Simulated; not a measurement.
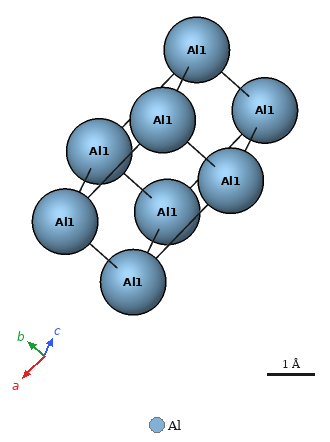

Fig. 1: The structure (spheres-only view of the cell of the calculation, seen at an oblique angle; atoms are numbered from 1 in the order of the input).

**Run report: Al, single-point calculation**

Al (1 atom in the cell), computed with DFT PBE, scalar-relativistic, plane waves, PAW, no spin polarisation.

The structure derives from an entry of the Crystallography Open Database. It belongs to a series of runs on one base structure; here: band edges of the strained film's bulk. Figures and captions count atoms from 1; the log counts them from 0 in places.

### Input
```yaml
crystal:
  lattice:
    - [3.0029751684, -1.215e-06, -0.0027012991]
    - [-1.215e-06, 3.0029751684, -0.0027012991]
    - [-1.5031989486, -1.5031989486, 1.9492721988]
  atoms:
    - { symbol: Al, position: [0.0, 0.0, 0.0] }
basis:
  ecutwfc: 420
kpoints:
  mp_grid: { grid: [12, 12, 18] }
hamiltonian:
  xc: pbe
scf:
  occupations: { method: gaussian, width: 0.1 }
output:
  forces: true
  stress: true
  eigenvalues: true
```

Machine: 4 threads of AMD EPYC (Zen 3), 32 GiB of memory available, shared host.

Launch command:
```bash
dft run input.yaml --threads 4 --pin off --max-ram 10240MiB --backend cpu --events-out ev --progress --plain --runs-dir out
```

### Output
```
Engine: dft, x86_64-unknown-linux-gnu
Pseudopotentials: kind: paw
Pseudopotential: Al, paw, valence charge 3, recommended cutoff 420 eV (normal), Al.paw
Functional definition: PBE
  parameter kappa = 0.804
  parameter beta = 0.06672455060314922
  exchange = pbe_x(kappa = kappa, mu = beta*pi^2/3)
  correlation = pbe_c(beta = beta)
Crystal: 1 atoms, lattice volume = 17.554 Å³
Basis set: ecut = 420 eV, 323 PW (Γ), exchange–correlation on 48×48×40 points (8 copies of the dense FFT grid, shifted against one another)
Bands: 6, of which v1, the nominal top of the filled ones, is band 2 counted from 1 (1 counted from 0)
Symmetry: 4 space group operations
Space group: C2/m (ITA 12), of the structure as read, at distance tolerance 2.6e-5 Å
k-points: 710 of 2592
Non-local potential: Al, projectors of the file, l = 0: 2, l = 1: 2, l = 2: 1
PAW form: soft (Blöchl's): semilocal exchange-correlation on the pseudo side does not see the compensation charge
PAW one-centre angular grid: Al, 110 points (default); XC on 64 Gauss nodes
Initial density: superposition of atomic densities (neutral atoms: chi_scale 0, normalization atom), corrected by the library's trained network
Initial wavefunctions: pseudopotential atomic-orbital guess
Functional: x = pbe(κ = 0.804, μ = 0.2195149727645171), c = pbe(β = 0.06672455060314922)
SCF iter   1: F=—  HF=-537.481979 eV  |F-HF|=—  |Δ(HF+E_count)|=         —  Δρ=5.73e-4  dr2=3.67e-5  ethr=1.77e-3  ⟨swp⟩=4.6  Hψ=36540  notcnv=0
preconditioner: auto → none  [insulator: Δε(μ)=0.105 eV  Ē_g=12.674 eV  σ=0.100 eV  W_gap=0.51  n_scr=0 (ndim 8)  ℏωp=15.4 eV  f_vac=0.000  D(μ)=0.19/eV (n_scr^D=0)  ε∞_Penn≈2.5]
SCF iter   2: F=—  HF=-537.482001 eV  |F-HF|=—  |Δ(HF+E_count)|=   2.18e-5  Δρ=2.83e-4  dr2=8.73e-6  ethr=1.22e-6  ⟨swp⟩=1.9  Hψ=10789  notcnv=0
iter 3 did not close the SCF: its close was put off for the readings that it lacked (scf_convergence_deferred on its scf_iter line)
SCF iter   3: F=-537.482009 eV  HF=-537.482009 eV  |F-HF|=3.89e-9  |Δ(HF+E_count)|=   8.07e-6  Δρ=1.18e-5  dr2=2.54e-8  ethr=2.91e-7  ⟨swp⟩=1.6  Hψ=4527  notcnv=0
iter 4 did not close the SCF: its close was put off for the readings that it lacked (scf_convergence_deferred on its scf_iter line)
SCF iter   4: F=-537.482009 eV  HF=-537.482009 eV  |F-HF|=8.88e-10  |Δ(HF+E_count)|=   4.00e-9  Δρ=4.67e-6  dr2=4.08e-9  ethr=8.45e-10  ⟨swp⟩=1.5  Hψ=4311  notcnv=0
iter 5 did not close the SCF: its close was put off for the readings that it lacked (scf_convergence_deferred on its scf_iter line)
SCF iter   5: F=-537.482009 eV  HF=-537.482009 eV  |F-HF|=1.14e-13  |Δ(HF+E_count)|=  7.18e-10  Δρ=1.84e-7  dr2=5.54e-12  ethr=1.36e-10  ⟨swp⟩=1.1  Hψ=4037  notcnv=0
SCF iter   6: F=-537.482009 eV  HF=-537.482009 eV  |F-HF|=3.41e-13  |Δ(HF+E_count)|=  1.48e-12  Δρ=4.08e-8  dr2=3.63e-13  ethr=1.00e-12  ⟨swp⟩=2.0  Hψ=13727  notcnv=0
SCF 1 converged in 6 iterations: F = -537.482009 eV  dr2 = 3.63e-13
  greatest PAW one-centre occupation: 0.450 electrons in one spin orbital (limit 2), on the Al atom at site 0 (counted from 0), in its partial waves of l = 0
```

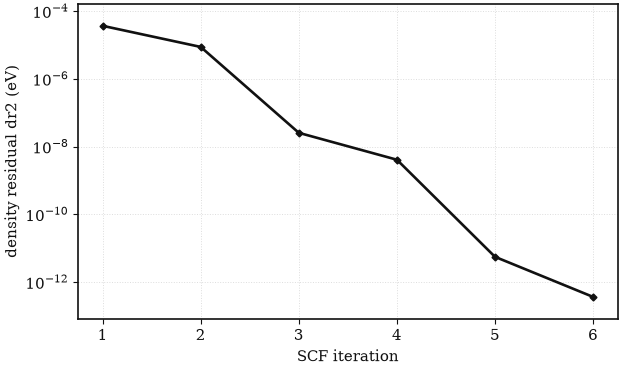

Fig. 2: Convergence of the self-consistent field: density residual dr2 against the SCF iteration. The residual falls at every step.

```
SCF converged after 6 iterations
Free energy (F): -537.482009 eV
Harris-Foulkes:  -537.482009 eV  (|F-HF|=3.41e-13)
Internal energy: -537.481047 eV  (E = F + TS)
E sigma→0 (E₀):  -537.481528 eV
Entropy (-TS):   -0.000962 eV (-0.962 meV/atom)
Fermi energy:    7.310354 eV
--- Per-component energies (eV) ---
  E_band       = 9.182060
  E_kinetic    = 21.842661
  E_local      = 8.904858  (includes V_loc(G=0)·N_el)
  E_nonlocal   = 10.263858
  E_hartree    = 0.092201
  E_xc         = -39.332984
  E_vxc        = -28.432177  (∫ρ·V_xc dr)
  E_paw        = -467.242851  (= ΣΔE_a)
  E_vpaw       = -3.581540  (= ΣTr[D̂ρ^β])
  E_aug_tail   = -0.000002  (compensation charges beyond the density's cutoff)
  E_ewald      = -72.008788
  E_smearing   = -0.000962  (= −TS)
  E_closure    = -0.000000  (closes the sum)
  Σ components = -537.482009   (vs F -537.482009, Δ=0.00e0)
--- Forces (eV/Å), atoms counted from 1 ---
  atom   1  Al     0.00000000     0.00000000     0.00000000
  max |Σ_I F_I| component: 0.00e0 eV/Å
--- Stress (GPa, compression-positive) ---
       -5.742504       0.141004       0.010576
        0.141004      -5.742504       0.010576
        0.010576       0.010576      -0.015027
  P = ⅓ Tr σ = -3.8333 GPa (-38.333 kbar)
--- Band table (eV; the first three rows and the last of 710) ---
  k-point 0: bands = ["-3.3920", "19.3059", "19.3077", "20.1836", "20.5013", "20.7713"]
  k-point 1: bands = ["-3.2715", "18.1729", "18.1739", "19.2207", "20.1722", "22.0462"]
  k-point 2: bands = ["-2.9108", "16.6976", "16.6986", "17.6546", "19.3582", "23.9085"]
  k-point 709: bands = ["4.1665", "5.1391", "12.9287", "12.9322", "13.5015", "16.3635"]
```

### Results in brief

| quantity | value |
| --- | --- |
| outcome | converged |
| space group (tolerance 0.01 Å) | I4/mmm (139) |
| electrons treated | 3 |
| free energy | −537.4820 eV |
| Fermi energy | 7.310 eV |
| gap on the k-point mesh | none (metallic) |
| pressure | −3.83 GPa |
| largest force (length of the vector) | under 0.001 eV/Å |
| wall time | 1.1 s (CPU time 3.7 s) |
| peak memory | 0.41 GiB |
